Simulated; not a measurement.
# 64-atom supercell of zincblende CdTe

What do PBEsol, HSE06 and r²SCAN give for the perfect crystal in this cell, and at what cost?

All numbers are computed with an electronic-structure code (PAW, plane waves).

**The experiment to reproduce.**

From “Photoluminescence characteristics of Cd1-xMnxTe single crystals grown by the vertical Bridgman method”, 2012, pmc:3275455, for a bulk crystal of Cd32Te32 at 0 K: band gap 1.592 eV (an exciton energy, a little under the gap).

The results are compared with them further down.

## (1) Starting point

64 atoms (32 Cd, 32 Te); a = 12.979 Å, b = 12.979 Å, c = 12.979 Å, α = 90.00°, β = 90.00°, γ = 90.00°.

The runs, in order: (2) PBEsol cell relaxation at the single k point (½, ½, ½), on 1 × data-centre GPU with 8 threads; (3) HSE06 single point at the Γ point alone, on 1 × data-centre GPU with 8 threads; (4) r²SCAN single point at the Γ point alone, on 1 × data-centre GPU with 8 threads.

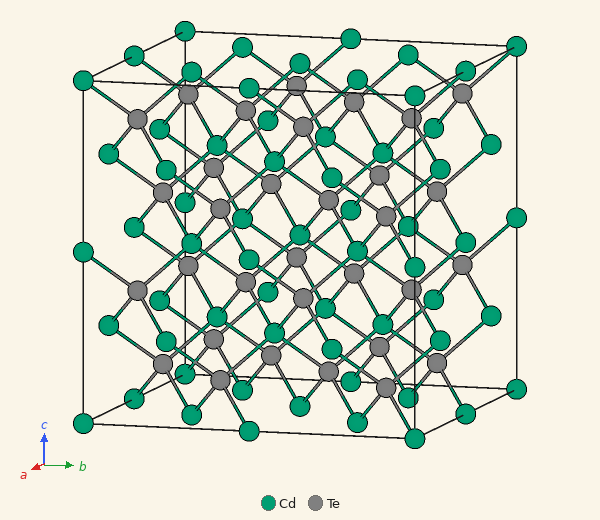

Start, viewed slightly off an axis; cadmium teal, tellurium grey. Atoms on faces are repeated.

## (2) PBEsol relaxation of the cell and the positions

Input file in.yaml:

```yaml
crystal:
  lattice:
    - [12.978554, 0.000000, 0.000000]
    - [0.000000, 12.978554, 0.000000]
    - [0.000000, 0.000000, 12.978554]
  atoms:
    - { symbol: Cd, position: [0.000000, 0.000000, 0.000000] }
    - { symbol: Cd, position: [0.000000, 0.000000, 0.500000] }
    - { symbol: Cd, position: [0.000000, 0.500000, 0.000000] }
    - { symbol: Cd, position: [0.000000, 0.500000, 0.500000] }
    - { symbol: Cd, position: [0.500000, 0.000000, 0.000000] }
    - { symbol: Cd, position: [0.500000, 0.000000, 0.500000] }
    - { symbol: Cd, position: [0.500000, 0.500000, 0.000000] }
    - { symbol: Cd, position: [0.500000, 0.500000, 0.500000] }
    - { symbol: Cd, position: [0.250000, 0.250000, 0.000000] }
    - { symbol: Cd, position: [0.250000, 0.250000, 0.500000] }
    - { symbol: Cd, position: [0.250000, 0.750000, 0.000000] }
    - { symbol: Cd, position: [0.250000, 0.750000, 0.500000] }
    - { symbol: Cd, position: [0.750000, 0.250000, 0.000000] }
    - { symbol: Cd, position: [0.750000, 0.250000, 0.500000] }
    - { symbol: Cd, position: [0.750000, 0.750000, 0.000000] }
    - { symbol: Cd, position: [0.750000, 0.750000, 0.500000] }
    - { symbol: Cd, position: [0.250000, 0.000000, 0.250000] }
    - { symbol: Cd, position: [0.250000, 0.000000, 0.750000] }
    - { symbol: Cd, position: [0.250000, 0.500000, 0.250000] }
    - { symbol: Cd, position: [0.250000, 0.500000, 0.750000] }
    - { symbol: Cd, position: [0.750000, 0.000000, 0.250000] }
    - { symbol: Cd, position: [0.750000, 0.000000, 0.750000] }
    - { symbol: Cd, position: [0.750000, 0.500000, 0.250000] }
    - { symbol: Cd, position: [0.750000, 0.500000, 0.750000] }
    - { symbol: Cd, position: [0.000000, 0.250000, 0.250000] }
    - { symbol: Cd, position: [0.000000, 0.250000, 0.750000] }
    - { symbol: Cd, position: [0.000000, 0.750000, 0.250000] }
    - { symbol: Cd, position: [0.000000, 0.750000, 0.750000] }
    - { symbol: Cd, position: [0.500000, 0.250000, 0.250000] }
    - { symbol: Cd, position: [0.500000, 0.250000, 0.750000] }
    - { symbol: Cd, position: [0.500000, 0.750000, 0.250000] }
    - { symbol: Cd, position: [0.500000, 0.750000, 0.750000] }
    - { symbol: Te, position: [0.125000, 0.125000, 0.125000] }
    - { symbol: Te, position: [0.125000, 0.125000, 0.625000] }
    - { symbol: Te, position: [0.125000, 0.625000, 0.125000] }
    - { symbol: Te, position: [0.125000, 0.625000, 0.625000] }
    - { symbol: Te, position: [0.625000, 0.125000, 0.125000] }
    - { symbol: Te, position: [0.625000, 0.125000, 0.625000] }
    - { symbol: Te, position: [0.625000, 0.625000, 0.125000] }
    - { symbol: Te, position: [0.625000, 0.625000, 0.625000] }
    - { symbol: Te, position: [0.375000, 0.375000, 0.125000] }
    - { symbol: Te, position: [0.375000, 0.375000, 0.625000] }
    - { symbol: Te, position: [0.375000, 0.875000, 0.125000] }
    - { symbol: Te, position: [0.375000, 0.875000, 0.625000] }
    - { symbol: Te, position: [0.875000, 0.375000, 0.125000] }
    - { symbol: Te, position: [0.875000, 0.375000, 0.625000] }
    - { symbol: Te, position: [0.875000, 0.875000, 0.125000] }
    - { symbol: Te, position: [0.875000, 0.875000, 0.625000] }
    - { symbol: Te, position: [0.375000, 0.125000, 0.375000] }
    - { symbol: Te, position: [0.375000, 0.125000, 0.875000] }
    - { symbol: Te, position: [0.375000, 0.625000, 0.375000] }
    - { symbol: Te, position: [0.375000, 0.625000, 0.875000] }
    - { symbol: Te, position: [0.875000, 0.125000, 0.375000] }
    - { symbol: Te, position: [0.875000, 0.125000, 0.875000] }
    - { symbol: Te, position: [0.875000, 0.625000, 0.375000] }
    - { symbol: Te, position: [0.875000, 0.625000, 0.875000] }
    - { symbol: Te, position: [0.125000, 0.375000, 0.375000] }
    - { symbol: Te, position: [0.125000, 0.375000, 0.875000] }
    - { symbol: Te, position: [0.125000, 0.875000, 0.375000] }
    - { symbol: Te, position: [0.125000, 0.875000, 0.875000] }
    - { symbol: Te, position: [0.625000, 0.375000, 0.375000] }
    - { symbol: Te, position: [0.625000, 0.375000, 0.875000] }
    - { symbol: Te, position: [0.625000, 0.875000, 0.375000] }
    - { symbol: Te, position: [0.625000, 0.875000, 0.875000] }
kpoints:
  mp_grid: { grid: [1, 1, 1], shift: [0.5, 0.5, 0.5] }
hamiltonian:
  xc: pbesol
scf:
  occupations: { method: fermi_dirac, width: 0.01 }
relax:
  f_tol: 0.03
  max_steps: 80
  escape_saddle: false
  adjacent_minimum: "off"
  cell: { fix: [shape] }
output:
  forces: true
  eigenvalues: true
  populations: true
```

Standard output:

```text
Pseudopotentials: kind: paw
Functional definition: PBEsol
  exchange = pbesol_x
  correlation = pbesol_c
Crystal: 64 atoms, lattice volume = 2186.145 Å³
Basis set: ecut = 420 eV, 42931 PW (Γ), exchange–correlation on 180×180×180 points (8 copies of the dense FFT grid, shifted against one another)
Bands: 692, of which v1, the nominal top of the filled ones, is band 576 counted from 1 (575 counted from 0)
Symmetry: 768 space group operations
Space group: F-43m (ITA 216), of the structure as read, at distance tolerance 1.3e-4 Å
k-points: 1
Non-local potential: Cd, projectors of the file, l = 0: 3, l = 1: 2, l = 2: 2, l = 3: 1
Non-local potential: Te, projectors of the file, l = 0: 2, l = 1: 2, l = 2: 2, l = 3: 2
PAW form: soft (Blöchl's): semilocal exchange-correlation on the pseudo side does not see the compensation charge
PAW frozen core: Cd, regenerated for the run's functional, and the local potential with it (the file was generated under x = pbe(κ = 0.804, μ = 0.2195149727645171), c = pbe(β = 0.06672455060314922))
PAW frozen core: Te, regenerated for the run's functional, and the local potential with it (the file was generated under x = pbe(κ = 0.804, μ = 0.2195149727645171), c = pbe(β = 0.06672455060314922))
PAW one-centre angular grid: Cd, 590 points (default); XC on 64 Gauss nodes
PAW one-centre angular grid: Te, 590 points (default); XC on 64 Gauss nodes
Initial density: superposition of atomic densities (neutral atoms: chi_scale 0, normalization atom), corrected by the library's trained network
Initial wavefunctions: pseudopotential atomic-orbital guess
Functional: x = pbesol(κ = 0.804, μ = 0.12345679012345678), c = pbesol(β = 0.046)
SCF iter   1: F=—  HF=-482761.219203 eV  |F-HF|=—  |Δ(HF+E_count)|=         —  Δρ=3.28e-3  dr2=2.53e-1  ethr=1.77e-3  ⟨swp⟩=6.0  Hψ=2460  notcnv=0  defer=12
preconditioner: auto → Resta (q_TF=auto, 2.452 Å⁻¹)  ε∞=4.0  [insulator: Δε(μ)=2.305 eV  Ē_g=11.009 eV  σ=0.010 eV  W_gap=1.00  n_scr=514 (ndim 8)  ℏωp=19.1 eV  f_vac=0.190  D(μ)=0.00/eV (n_scr^D=0)  ε∞_Penn≈4.0]
SCF iter   2: F=—  HF=-482761.146968 eV  |F-HF|=—  |Δ(HF+E_count)|=   7.22e-2  Δρ=1.20e-3  dr2=4.56e-2  ethr=2.20e-5  ⟨swp⟩=3.0  Hψ=1094  notcnv=0  defer=108
SCF iter   3: F=—  HF=-482761.155868 eV  |F-HF|=—  |Δ(HF+E_count)|=   8.90e-3  Δρ=3.36e-4  dr2=4.04e-3  ethr=3.96e-6  ⟨swp⟩=3.0  Hψ=1040  notcnv=0  defer=108
SCF iter   4: F=—  HF=-482761.168758 eV  |F-HF|=—  |Δ(HF+E_count)|=   1.29e-2  Δρ=1.21e-4  dr2=6.02e-4  ethr=3.51e-7  ⟨swp⟩=2.0  Hψ=1040  notcnv=0  defer=108
SCF iter   5: F=—  HF=-482761.144618 eV  |F-HF|=—  |Δ(HF+E_count)|=   2.41e-2  Δρ=4.94e-5  dr2=8.06e-5  ethr=5.23e-8  ⟨swp⟩=2.0  Hψ=1032  notcnv=0  defer=108
SCF iter   6: F=—  HF=-482761.160615 eV  |F-HF|=—  |Δ(HF+E_count)|=   1.60e-2  Δρ=2.31e-5  dr2=8.70e-6  ethr=7.00e-9  ⟨swp⟩=2.0  Hψ=872  notcnv=0  defer=108
SCF iter   7: F=—  HF=-482761.160621 eV  |F-HF|=—  |Δ(HF+E_count)|=   5.52e-6  Δρ=3.54e-6  dr2=2.13e-7  ethr=7.55e-10  ⟨swp⟩=2.0  Hψ=1128  notcnv=0  defer=108
SCF iter   8: F=-482761.160622 eV  HF=-482761.160622 eV  |F-HF|=1.36e-8  |Δ(HF+E_count)|=   9.08e-7  Δρ=1.01e-6  dr2=2.02e-8  ethr=8.68e-12  ⟨swp⟩=11.0  Hψ=2995  notcnv=0
SCF 1 converged in 8 iterations: F = -482761.160622 eV  dr2 = 2.02e-8
relax step   1: F+E_penalty+E_count = -482761.16062168 eV  Δ(F+E_penalty+E_count) = +0.000e0 eV  max|allowed force component| = 3.755e-24 eV/Å  Δτ_max = 0.0000 Å  P = +0.260 GPa  Ω = 2186.145 Å³  fix = [alpha, beta, gamma, b/a, c/a]  (8 SCF iters, dr2 threshold 1.00e-7 eV, accepted)
[... 13 lines left out ...]
relax step   2: F+E_penalty+E_count = -482761.15196796 eV  Δ(F+E_penalty+E_count) = +8.654e-3 eV  max|allowed force component| = 1.516e-25 eV/Å  Δτ_max = 0.0000 Å  P = -0.289 GPa  Ω = 2215.971 Å³  energy of the carried Pulay correction = -5.307e-3 eV  fix = [alpha, beta, gamma, b/a, c/a]  (6 SCF iters, dr2 threshold 1.70e-7 eV, rejected (line search))
[... 12 lines left out ...]
relax step   3: F+E_penalty+E_count = -482761.16929512 eV  Δ(F+E_penalty+E_count) = -8.673e-3 eV  max|allowed force component| = 6.920e-26 eV/Å  Δτ_max = 0.0000 Å  P = -0.004 GPa  Ω = 2200.177 Å³  energy of the carried Pulay correction = -2.507e-3 eV  fix = [alpha, beta, gamma, b/a, c/a]  (7 SCF iters, accepted)
[... 9 lines left out ...]
relax step   4: F+E_penalty+E_count = -482761.17244596 eV  Δ(F+E_penalty+E_count) = -3.151e-3 eV  max|allowed force component| = 7.211e-26 eV/Å  Δτ_max = 0.0000 Å  P = -0.004 GPa  Ω = 2200.177 Å³  fix = [alpha, beta, gamma, b/a, c/a]  stress off target by 4.20e-3 GPa on what of the cell is left free  SCF on the basis re-selected at this cell (its energy is not comparable with the rows above)  (5 S [...]
SCF converged after 5 iterations
Free energy (F): -482761.172446 eV
Harris-Foulkes:  -482761.172446 eV  (|F-HF|=5.82e-10)
Internal energy: -482761.172446 eV  (E = F + TS)
E sigma→0 (E₀):  -482761.172446 eV
Fermi energy:    7.934233 eV
--- Per-component energies (eV) ---
  E_band       = -25504.682143
  E_kinetic    = 21945.285570
  E_local      = -174267.702328  (includes V_loc(G=0)·N_el)
  E_nonlocal   = -8675.083104
  E_hartree    = 87675.329309
  E_xc         = -9552.932825
  E_vxc        = -10394.986022  (∫ρ·V_xc dr)
  E_paw        = -275169.510931  (= ΣΔE_a)
  E_vpaw       = -29462.854797  (= ΣTr[D̂ρ^β])
  E_aug_tail   = -0.004730  (compensation charges beyond the density's cutoff)
  E_ewald      = -124739.490204
  E_core_change = 22.936797  (= ΣΔE_core)
  E_smearing   = -0.000000  (= −TS)
  E_closure    = -0.000000  (closes the sum)
  Σ components = -482761.172446   (vs F -482761.172446, Δ=0.00e0)
--- Forces (eV/Å), atoms counted from 1 ---
  atom   1  Cd     0.00000000     0.00000000    -0.00000000
  atom   2  Cd     0.00000000     0.00000000    -0.00000000
  atom   3  Cd     0.00000000     0.00000000    -0.00000000
  atom   4  Cd     0.00000000     0.00000000     0.00000000
  atom   5  Cd     0.00000000    -0.00000000    -0.00000000
  atom   6  Cd     0.00000000    -0.00000000    -0.00000000
  atom   7  Cd     0.00000000     0.00000000    -0.00000000
  atom   8  Cd     0.00000000     0.00000000    -0.00000000
  atom   9  Cd    -0.00000000     0.00000000    -0.00000000
  atom  10  Cd     0.00000000    -0.00000000     0.00000000
  atom  11  Cd     0.00000000    -0.00000000    -0.00000000
  atom  12  Cd     0.00000000    -0.00000000    -0.00000000
  atom  13  Cd    -0.00000000     0.00000000     0.00000000
  atom  14  Cd     0.00000000     0.00000000     0.00000000
  atom  15  Cd     0.00000000    -0.00000000     0.00000000
  atom  16  Cd     0.00000000     0.00000000    -0.00000000
  atom  17  Cd     0.00000000     0.00000000    -0.00000000
  atom  18  Cd     0.00000000    -0.00000000     0.00000000
  atom  19  Cd     0.00000000     0.00000000     0.00000000
  atom  20  Cd     0.00000000    -0.00000000    -0.00000000
  atom  21  Cd     0.00000000     0.00000000    -0.00000000
  atom  22  Cd     0.00000000     0.00000000    -0.00000000
  atom  23  Cd     0.00000000    -0.00000000     0.00000000
  atom  24  Cd     0.00000000    -0.00000000     0.00000000
  atom  25  Cd     0.00000000     0.00000000     0.00000000
  atom  26  Cd     0.00000000     0.00000000     0.00000000
  atom  27  Cd     0.00000000     0.00000000     0.00000000
  atom  28  Cd     0.00000000     0.00000000     0.00000000
  atom  29  Cd     0.00000000     0.00000000    -0.00000000
  atom  30  Cd    -0.00000000     0.00000000    -0.00000000
  atom  31  Cd    -0.00000000    -0.00000000    -0.00000000
  atom  32  Cd    -0.00000000    -0.00000000    -0.00000000
  atom  33  Te     0.00000000     0.00000000     0.00000000
  atom  34  Te     0.00000000     0.00000000     0.00000000
  atom  35  Te     0.00000000     0.00000000     0.00000000
  atom  36  Te     0.00000000     0.00000000     0.00000000
  atom  37  Te     0.00000000    -0.00000000     0.00000000
  atom  38  Te     0.00000000    -0.00000000    -0.00000000
  atom  39  Te    -0.00000000    -0.00000000    -0.00000000
  atom  40  Te    -0.00000000    -0.00000000    -0.00000000
  atom  41  Te    -0.00000000     0.00000000     0.00000000
  atom  42  Te     0.00000000     0.00000000     0.00000000
  atom  43  Te    -0.00000000     0.00000000     0.00000000
  atom  44  Te     0.00000000     0.00000000     0.00000000
  atom  45  Te    -0.00000000    -0.00000000     0.00000000
  atom  46  Te    -0.00000000    -0.00000000    -0.00000000
  atom  47  Te    -0.00000000    -0.00000000     0.00000000
  atom  48  Te    -0.00000000    -0.00000000     0.00000000
  atom  49  Te     0.00000000     0.00000000     0.00000000
  atom  50  Te    -0.00000000     0.00000000    -0.00000000
  atom  51  Te    -0.00000000     0.00000000     0.00000000
  atom  52  Te    -0.00000000     0.00000000     0.00000000
  atom  53  Te     0.00000000    -0.00000000     0.00000000
  atom  54  Te     0.00000000    -0.00000000     0.00000000
  atom  55  Te     0.00000000    -0.00000000     0.00000000
  atom  56  Te    -0.00000000    -0.00000000     0.00000000
  atom  57  Te     0.00000000     0.00000000     0.00000000
  atom  58  Te    -0.00000000     0.00000000     0.00000000
  atom  59  Te     0.00000000     0.00000000     0.00000000
  atom  60  Te    -0.00000000     0.00000000     0.00000000
  atom  61  Te     0.00000000    -0.00000000     0.00000000
  atom  62  Te     0.00000000    -0.00000000     0.00000000
  atom  63  Te     0.00000000    -0.00000000    -0.00000000
  atom  64  Te     0.00000000    -0.00000000     0.00000000
  max |Σ_I F_I| component: 7.40e-25 eV/Å
--- Stress (GPa, compression-positive) ---
       -0.004195       0.000000       0.000000
        0.000000      -0.004195       0.000000
        0.000000       0.000000      -0.004195
  P = ⅓ Tr σ = -0.0042 GPa (-0.042 kbar)
--- Band table (eV) ---
  k-point 0: bands = [... 564 lower levels ..., "6.7774", "6.7774", "6.7774", "6.7774", "6.7774", "6.7774", "6.7774", "6.7774", "6.7774", "6.7774", "6.7774", "6.7774", "9.0841", "9.0841", "9.0841", "9.0841", "9.0841", "9.0841", "9.0841", "9.0841", "10.0861", "10.0861", "10.0861", "10.0861", ... 104 higher levels ...]
--- Relaxed structure (3 steps of the walk, 2 accepted, 1 SCFs on fresh bases) ---
  F+E_penalty+E_count = -482761.17244596 eV   max|allowed force component| = 7.211e-26 eV/Å   (the final SCF, on the basis selected at the relaxed cell)
  cell:  # Å, volume = 2200.1773 Å³
    - [13.006263771237801, -1.0962169446411835e-97, -5.339025608166158e-99]
    - [-1.0962169446411835e-97, 13.006263771237801, -5.18048878537388e-98]
    - [-5.339025608166158e-99, -5.18048878537388e-98, 13.006263771237801]
  atoms:
    - { symbol: Cd, position: [-1.4420075620150846e-42, -1.1926546359555135e-42, -7.48049780653101e-43] }
    - { symbol: Cd, position: [-1.780602445861361e-42, -8.206609370359648e-43, 0.5] }
[... 62 atoms left out; the next input holds them all, rounded ...]
--- Löwdin populations: 64 sites ---
  site symbol       q [e]
     0     Cd     18.8603
     1     Cd     18.8603
     2     Cd     18.8603
     3     Cd     18.8603
     4     Cd     18.8603
     5     Cd     18.8603
     6     Cd     18.8603
     7     Cd     18.8603
     8     Cd     18.8603
     9     Cd     18.8603
    10     Cd     18.8603
    11     Cd     18.8603
    12     Cd     18.8603
    13     Cd     18.8603
    14     Cd     18.8603
    15     Cd     18.8603
    16     Cd     18.8603
    17     Cd     18.8603
    18     Cd     18.8603
    19     Cd     18.8603
    20     Cd     18.8603
    21     Cd     18.8603
    22     Cd     18.8603
    23     Cd     18.8603
    24     Cd     18.8603
    25     Cd     18.8603
    26     Cd     18.8603
    27     Cd     18.8603
    28     Cd     18.8603
    29     Cd     18.8603
    30     Cd     18.8603
    31     Cd     18.8603
    32     Te     16.9231
    33     Te     16.9231
    34     Te     16.9231
    35     Te     16.9231
    36     Te     16.9231
    37     Te     16.9231
    38     Te     16.9231
    39     Te     16.9231
    40     Te     16.9231
    41     Te     16.9231
    42     Te     16.9231
    43     Te     16.9231
    44     Te     16.9231
    45     Te     16.9231
    46     Te     16.9231
    47     Te     16.9231
    48     Te     16.9231
    49     Te     16.9231
    50     Te     16.9231
    51     Te     16.9231
    52     Te     16.9231
    53     Te     16.9231
    54     Te     16.9231
    55     Te     16.9231
    56     Te     16.9231
    57     Te     16.9231
    58     Te     16.9231
    59     Te     16.9231
    60     Te     16.9231
    61     Te     16.9231
    62     Te     16.9231
    63     Te     16.9231
  spilling = 0.006018 (of n_electrons = 1152.000000)
```

Run time: 9.5 s. Hardware: 1 × data-centre GPU with 8 threads, shared host; peak host memory 2.4 GiB.

Step by step (solves on a freshly chosen basis count as rows, and their energies jump a little):

```tsv
accepted step	energy change (eV)	largest force component (eV/Å)	SCF cycles	pressure (GPa)
1	0.000	0.000	8	0.26
2	-0.009	0.000	7	0.00
3	-0.012	0.000	5	0.00
```

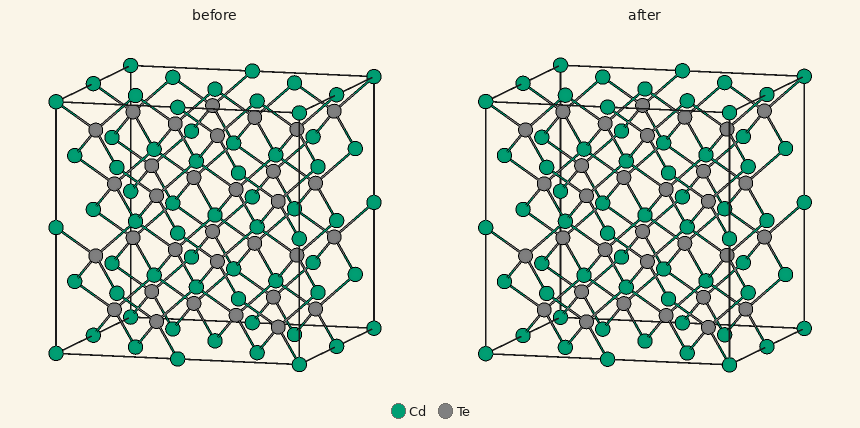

The cell before and after the relaxation.

|  | before | after | change |
| --- | --- | --- | --- |
| a (Å) | 12.979 | 13.006 | +0.21 % |
| b (Å) | 12.979 | 13.006 | +0.21 % |
| c (Å) | 12.979 | 13.006 | +0.21 % |
| volume (Å³/atom) | 34.159 | 34.378 | +0.64 % |

Bond lengths by pair after relaxation (within a distance cut, which drops stretched bonds):

```tsv
pair	count	mean (Å)	spread (Å)	least	most
Cd–Te	128	2.816	0.000	2.816	2.816
```

Top filled level 6.777 eV, lowest empty level 9.084 eV: 2.31 eV apart at the single k point (½, ½, ½).

[end of part 1 of 3]
